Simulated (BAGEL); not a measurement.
# AlCl (aluminium monochloride) at HF/aug-cc-pVTZ (density fitting with qzvpp-jkfit)

What is the energy change on altering one bond length of AlCl (aluminium monochloride) at HF/aug-cc-pVTZ (density fitting with qzvpp-jkfit)? 

The results are computed with BAGEL 1.2.2.

11 further runs of the same task are left out: 11 set aside as unsound or not needed.

**Experimental background.**

For the free AlCl molecule, ultraviolet absorption in laser-ablated gas cooled by helium puts the A¹Π(v′=0) ← X¹Σ⁺(v=0) Q branch of Al³⁵Cl, a peak of overlapping lines, at 38237.4877 ± 0.0005 cm⁻¹ [1]. Laser-induced fluorescence in a cryogenic buffer-gas beam used the same Q transitions, at a nominal wavelength of 261.5 nm [2]. A Dunham fit to the absorption data, which cover only the 0–0 and 1–1 bands, gives a minimum-to-minimum energy Tₑ of 38253.22 ± 0.02 cm⁻¹ [1]. The Q-branch peak lies about 16 cm⁻¹ below this, chiefly because the zero-point energy is smaller in the A state.

For the A state, the fit gives harmonic frequencies ωₑ of 452.54 ± 0.05 cm⁻¹ (Al³⁵Cl) and 447.19 ± 0.05 cm⁻¹ (Al³⁷Cl) [1]; anharmonicity puts the fundamentals about 11 cm⁻¹ lower. The rotational constants Bₑ are 0.24535 ± 0.00002 and 0.23958 ± 0.00002 cm⁻¹, respectively [1]. The equilibrium bond length is reported as 2.1220 Å [1], but Bₑ implies a bond about 0.002 Å longer, so the third decimal is doubtful.

For the a³Π₁ state, two experimental Tₑ values quoted from earlier work are 24593.84 and 24855.46 cm⁻¹ [1]. Their difference is close to the zero-point energy of the triplet state, so the higher value may refer to its v=0 level, counted from the ground-state minimum, rather than to its own minimum. The same two experiments give a³Π₁–a³Π₀ splittings of 65.84 and 62.36 cm⁻¹, and a³Π₂–a³Π₁ splittings of 64.16 and 64.29 cm⁻¹ [1]; the spread is thus much larger for the lower interval.

Sources

[1] "Spectroscopy on the $A^1\Pi \leftarrow X^1\Sigma^+$ Transition of Buffer-Gas Cooled AlCl" (2021, arXiv:2105.01211)
[2] "Low Duty Cycle Pulsed UV Technique for Spectroscopy of Aluminum Monochloride" (2024, arXiv:2406.03483)

The runs below aren't set against these values.

### Step 1. The structure to begin with

The species is AlCl (2 atoms), meant as a singlet with charge 0. As SMILES, `[Al][Cl]`. Geometry: the measured bond length.

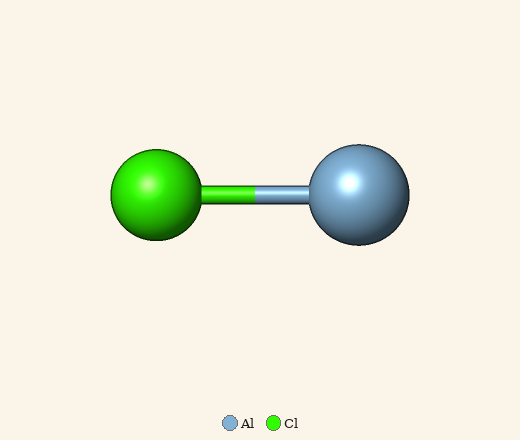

The structure, seen from a chosen angle (aluminium light blue, chlorine green).

### Step 2. The energy at HF/aug-cc-pVTZ (density fitting with qzvpp-jkfit)

input.json

```json
{ "bagel" : [

{
  "title" : "molecule",
  "basis" : "aug-cc-pvtz.json",
  "df_basis" : "qzvpp-jkfit",
  "angstrom" : "true",
  "geometry" : [
    { "atom" : "Al", "xyz" : [       0.000000,       0.000000,       0.000000 ] },
    { "atom" : "Cl", "xyz" : [       0.000000,       0.000000,       2.130113 ] }
  ]
},

{ "title" : "hf" },

{ "title" : "print", "file" : "orbitals.molden", "orbitals" : "true" }

]}
```

The basis set aug-cc-pVTZ is read from a file made from the Basis Set Exchange's data (not shown).

Started as:

```
$ BAGEL_NUM_THREADS=1 BAGEL input.json > input.out
```

The program printed:

```text
* using 1 threads per process

  ===============================================================
  ===============================================================

  *** Geometry ***

  { "atom" : "Al", "xyz" : [      0.000000,      0.000000,      0.000000 ] },
  { "atom" : "Cl", "xyz" : [      0.000000,      0.000000,      4.025330 ] },

  Number of auxiliary basis functions:      256

  Since a DF basis is specified, we compute 2- and 3-index integrals:
    o Being stored without compression. Storage requirement is 0.020 GB

  Number of basis functions:      100
  Number of electrons      :       30

    * METHOD: MOLECULE                             0.08

  *** RHF ***

  === Nuclear Repulsion ===
    54.9023284483

      * DIIS with orbital gradients will be used.

  === RHF iteration (aug-cc-pvtz.json) ===
      0       -701.46457603          0.00771135           0.03
      1       -701.50345804          0.00362012           0.03
      2       -701.51054184          0.00066139           0.03
      3       -701.51107518          0.00013927           0.03
      4       -701.51109508          0.00004869           0.03
      5       -701.51109783          0.00001340           0.03
      6       -701.51109802          0.00000219           0.03
      7       -701.51109803          0.00000054           0.03
      8       -701.51109803          0.00000022           0.03
      9       -701.51109803          0.00000004           0.03
     10       -701.51109803          0.00000001           0.03
     11       -701.51109803          0.00000000           0.03
    * SCF iteration converged.

    * Permanent dipole moment:
           (    0.000000,     0.000000,     0.583394) a.u.

    * METHOD: HF                                   0.44

    * METHOD: PRINT                                0.02

  ===============================================================
```

It took 0.72 s on 1 thread of Arm Neoverse V2, shared host.

### Step 3. The distorted shape, same level

input.json

```json
{ "bagel" : [

{
  "title" : "molecule",
  "basis" : "aug-cc-pvtz.json",
  "df_basis" : "qzvpp-jkfit",
  "angstrom" : true,
  "geometry" : [
    { "atom" : "Al", "xyz" : [    0.000000,    0.000000,   -1.065087 ] },
    { "atom" : "Cl", "xyz" : [    0.000000,    0.000000,    2.130113 ] }
  ]
},
{ "title" : "hf" },
{ "title" : "print", "file" : "orbitals.molden", "orbitals" : true }

]}
```

The basis set aug-cc-pVTZ is read from a file made from the Basis Set Exchange's data (not shown).

Started as:

```
$ BAGEL_NUM_THREADS=1 BAGEL input.json > input.out
```

The program printed:

```text
* using 1 threads per process

  ===============================================================
  ===============================================================

  *** Geometry ***

  { "atom" : "Al", "xyz" : [      0.000000,      0.000000,     -2.012723 ] },
  { "atom" : "Cl", "xyz" : [      0.000000,      0.000000,      4.025330 ] },

  Number of auxiliary basis functions:      256

  Since a DF basis is specified, we compute 2- and 3-index integrals:
    o Being stored without compression. Storage requirement is 0.020 GB

  Number of basis functions:      100
  Number of electrons      :       30

    * METHOD: MOLECULE                             0.08

  *** RHF ***

  === Nuclear Repulsion ===
    36.6012029163

      * DIIS with orbital gradients will be used.

  === RHF iteration (aug-cc-pvtz.json) ===
      0       -701.35934395          0.00944949           0.03
      1       -701.42074905          0.00511729           0.03
      2       -701.43793426          0.00068300           0.03
      3       -701.43859172          0.00016767           0.03
      4       -701.43863864          0.00006909           0.03
      5       -701.43864643          0.00002479           0.03
      6       -701.43864763          0.00000528           0.03
      7       -701.43864768          0.00000075           0.03
      8       -701.43864768          0.00000034           0.03
      9       -701.43864768          0.00000008           0.03
     10       -701.43864768          0.00000002           0.03
     11       -701.43864768          0.00000001           0.03
    * SCF iteration converged.

    * Permanent dipole moment:
           (    0.000000,     0.000000,     3.847722) a.u.

    * METHOD: HF                                   0.43

    * METHOD: PRINT                                0.02

  ===============================================================
```

Wall time 0.7 s (1 thread of Arm Neoverse V2, shared host).

### Step 4. Results

At HF/aug-cc-pVTZ (density fitting with qzvpp-jkfit):

| quantity | value |
| --- | --- |
| first shape: total energy | -701.51110 Eh |
| first shape: dipole moment | 1.48 D |
| first shape: HOMO energy | -8.99 eV |
| first shape: LUMO energy | 0.47 eV |
| first shape: HOMO–LUMO gap | 9.46 eV |
| distorted shape: total energy | -701.43865 Eh |
| distorted shape: dipole moment | 9.78 D |
| distorted shape: HOMO energy | -9.45 eV |
| distorted shape: LUMO energy | -0.73 eV |
| distorted shape: HOMO–LUMO gap | 8.72 eV |
| energy change with the Al1–Cl2 bond stretched from 2.130 to 3.195 Å | 1.971 eV |

In words: With the Al1–Cl2 bond stretched from 2.130 to 3.195 Å the energy rises by 1.97 eV (45 kcal/mol). The first shape isn't relaxed at this level, so the change isn't measured from a minimum.
